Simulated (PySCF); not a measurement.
**Single-point calculation of C₂H₆Al**

The run: single-point calculation of C₂H₆Al, multiplicity 2, SMILES [CH2][AlH][CH3]. Method and program: SPZ81/TZP-DKH, ROKS, sfX2C (PySCF 2.14.0).

The geometry comes from this level: PBE0-D4/def2-TZVP.

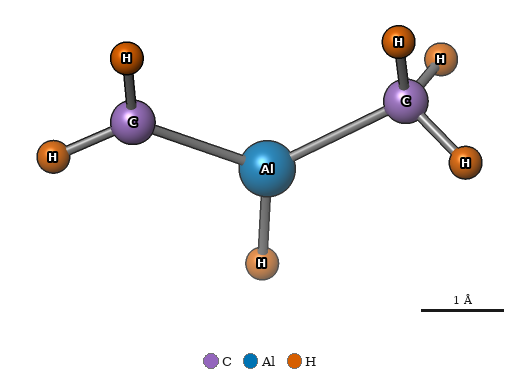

Fig. 1: The structure as given in the input (ball-and-stick view, seen at a tilt). Sticks mark near contacts.

### Input (input.py)
```python
from pyscf import gto, dft

system = gto.M(
    atom='input.xyz',
    max_memory=1860,
    basis='tzp-dkh',
    spin=1,
    verbose=4,
)

ks = dft.ROKS(system)
ks.xc = 'lda,pz'
ks = ks.sfx2c1e()
ks.max_cycle = 100
ks.kernel()

energy = ks.e_tot
print(f'total energy: {energy:.8f} hartree')
```

### File input.xyz
```
9

C     -1.001700     0.881800    -1.329500
Al     0.228900     0.665000     0.139600
C      0.616200    -1.098800     0.880100
H     -1.528100     0.061200    -1.816400
H     -1.257300     1.842300    -1.775500
H      0.918900     1.966700     0.740100
H      0.137400    -1.910400     0.327000
H      1.694000    -1.291300     0.896200
H      0.280100    -1.162700     1.921100
```

Launched with:
```bash
OMP_NUM_THREADS=1 python input.py
```

### The program's output
```
PySCF version 2.14.0

[INPUT] num. atoms = 9
[INPUT] num. electrons = 31
[INPUT] charge = 0
[INPUT] spin (= nelec alpha-beta = 2S) = 1
[INPUT] symmetry False subgroup None
[INPUT] Mole.unit = angstrom
[INPUT] Symbol           X                Y                Z      unit          X                Y                Z       unit  Magmom
[INPUT]  1 C     -1.001700000000   0.881800000000  -1.329500000000 AA   -1.892938658977   1.666360496641  -2.512390882609 Bohr   0.0
[INPUT]  2 Al     0.228900000000   0.665000000000   0.139600000000 AA    0.432558309913   1.256667872836   0.263805766989 Bohr   0.0
[INPUT]  3 C      0.616200000000  -1.098800000000   0.880100000000 AA    1.164449237957  -2.076431065672   1.663147962230 Bohr   0.0
[INPUT]  4 H     -1.528100000000   0.061200000000  -1.816400000000 AA   -2.887690490948   0.115651238823  -3.432498532660 Bohr   0.0
[INPUT]  5 H     -1.257300000000   1.842300000000  -1.775500000000 AA   -2.375952656416   3.481442439286  -3.355208734165 Bohr   0.0
[INPUT]  6 H      0.918900000000   1.966700000000   0.740100000000 AA    1.736469335863   3.716524369182   1.398586304791 Bohr   0.0
[INPUT]  7 H      0.137400000000  -1.910400000000   0.327000000000 AA    0.259648369515  -3.610132788369   0.617940442733 Bohr   0.0
[INPUT]  8 H      1.694000000000  -1.291300000000   0.896200000000 AA    3.201196055013  -2.440203344651   1.693572552835 Bohr   0.0
[INPUT]  9 H      0.280100000000  -1.162700000000   1.921100000000 AA    0.529312287491  -2.197184565032   3.630352857902 Bohr   0.0

nuclear repulsion = 89.0041414890913
number of shells = 74
number of NR pGTOs = 246
number of NR cGTOs = 186
basis = tzp-dkh
ecp = {}

******** <class 'pyscf.x2c.sfx2c1e.sfX2C1eROKS'> ********
method = sfX2C1eROKS
initial guess = minao
damping factor = 0
level_shift factor = 0
DIIS = <class 'pyscf.scf.diis.CDIIS'>
diis_start_cycle = 1
diis_space = 8
diis_damp = 0
SCF conv_tol = 1e-09
SCF conv_tol_grad = None
SCF max_cycles = 100
direct_scf = True
direct_scf_tol = 1e-13
num. doubly occ = 15  num. singly occ = 1
XC library pyscf.dft.libxc version 7.0.0
    S. Lehtola, C. Steigemann, M. J.T. Oliveira, and M. A.L. Marques.,  SoftwareX 7, 1–5 (2018)
XC functionals = lda,pz
    P. A. M. Dirac.,  Math. Proc. Cambridge Philos. Soc. 26, 376 (1930)
    F. Bloch.,  Z. Phys. 57, 545 (1929)
    J. P. Perdew and A. Zunger.,  Phys. Rev. B 23, 5048 (1981)
radial grids:
    Treutler-Ahlrichs [JCP 102, 346 (1995); DOI:10.1063/1.469408] (M4) radial grids

becke partition: Becke, JCP 88, 2547 (1988); DOI:10.1063/1.454033
pruning grids: <function nwchem_prune>
grids dens level: 3
symmetrized grids: False
atomic radii adjust function: <function treutler_atomic_radii_adjust>
small_rho_cutoff = 0

******** <class 'pyscf.x2c.sfx2c1e.SpinFreeX2CHelper'> ********
approx = 1e
xuncontract = 1
Set gradient conv threshold to 3.16228e-05
tot grids = 106264
init E= -320.621991442468
  HOMO = -0.24638700815003  LUMO = -0.0764342858985182  gap/eV = 4.62465
cycle= 1 E= -320.736774120943  delta_E= -0.115  |g|= 0.62  |ddm|=  1.5
  HOMO = -0.123795557930225  LUMO = -0.0156856568696398  gap/eV = 2.94182
cycle= 2 E= -320.552487835799  delta_E= 0.184  |g|= 0.982  |ddm|= 0.908
  HOMO = -0.193904837761483  LUMO = -0.0426378801984634  gap/eV = 4.11618
cycle= 3 E= -320.835160807674  delta_E= -0.283  |g|= 0.0722  |ddm|= 0.654
  HOMO = -0.189636903108102  LUMO = -0.0472937433399756  gap/eV = 3.87335
cycle= 4 E= -320.837032307545  delta_E= -0.00187  |g|= 0.0186  |ddm|= 0.079
  HOMO = -0.188682499367701  LUMO = -0.0456169258213234  gap/eV = 3.89301
cycle= 5 E= -320.837186863443  delta_E= -0.000155  |g|= 0.00322  |ddm|= 0.0196
  HOMO = -0.18895043907856  LUMO = -0.0458027153111462  gap/eV = 3.89525
cycle= 6 E= -320.837189457288  delta_E= -2.59e-06  |g|= 0.00122  |ddm|= 0.0025
  HOMO = -0.188683251619985  LUMO = -0.0457877095287136  gap/eV = 3.88839
cycle= 7 E= -320.837189755778  delta_E= -2.98e-07  |g|= 0.000725  |ddm|= 0.00111
  HOMO = -0.188765467633459  LUMO = -0.0457863446817004  gap/eV = 3.89066
cycle= 8 E= -320.837189948666  delta_E= -1.93e-07  |g|= 4.59e-05  |ddm|= 0.000432
  HOMO = -0.188767329670313  LUMO = -0.0457921042590125  gap/eV = 3.89055
cycle= 9 E= -320.837189949299  delta_E= -6.32e-10  |g|= 1.06e-05  |ddm|= 4.45e-05
  HOMO = -0.188764086802315  LUMO = -0.0457898860803777  gap/eV = 3.89053
Extra cycle  E= -320.837189949297  delta_E= 1.59e-12  |g|= 1.13e-05  |ddm|= 1.84e-05
converged SCF energy = -320.837189949297
total energy: -320.83718995 hartree
```

### Summary

- outcome: converged
- total energy: −320.837190 hartree
- basis functions: 186
- ⟨S²⟩: 0.750
- dipole moment: 0.86 D
- hardware: 1 thread of Intel Xeon (Granite Rapids), 16 GiB of memory available, shared host
- wall time: 11 s
- peak memory: 1.5 GiB
